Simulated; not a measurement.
# The crystal structure of NbInO₄

NbInO₄, monoclinic, space group P2/c (No. 13), with a = 4.849 Å, b = 5.797 Å, c = 5.143 Å and β = 91.0°. The picture shows the structure after relaxing cell and atoms with PBEsol.

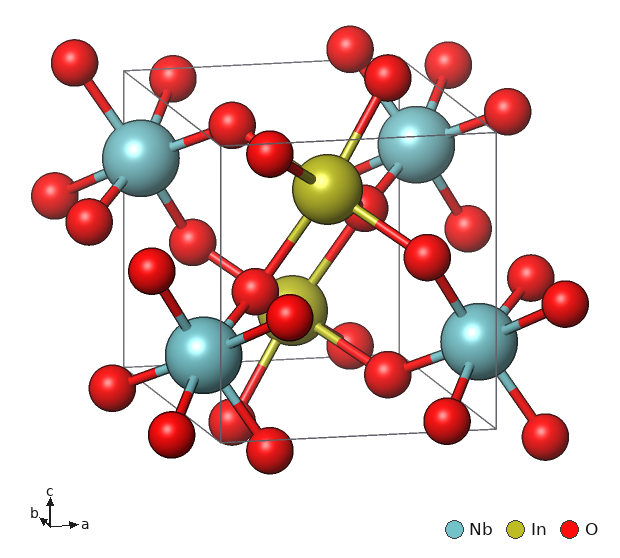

The frame is the conventional cell. Atoms beyond the cell are drawn where they complete the neighbours of those inside.

**How many O atoms surround each Nb, and how far away?** Six O, four at 1.88–1.98 Å and two at 2.14 Å.

**How many O atoms surround each In, and how far away?** Six O, four at 2.12–2.15 Å and two at 2.24 Å.

Measured cost: 2.1 min on 2 threads of Arm Neoverse V2, shared host (cell relaxation, PBEsol, NbInO4, 12 atoms, k-mesh 6×5×6, cutoff 420 eV).
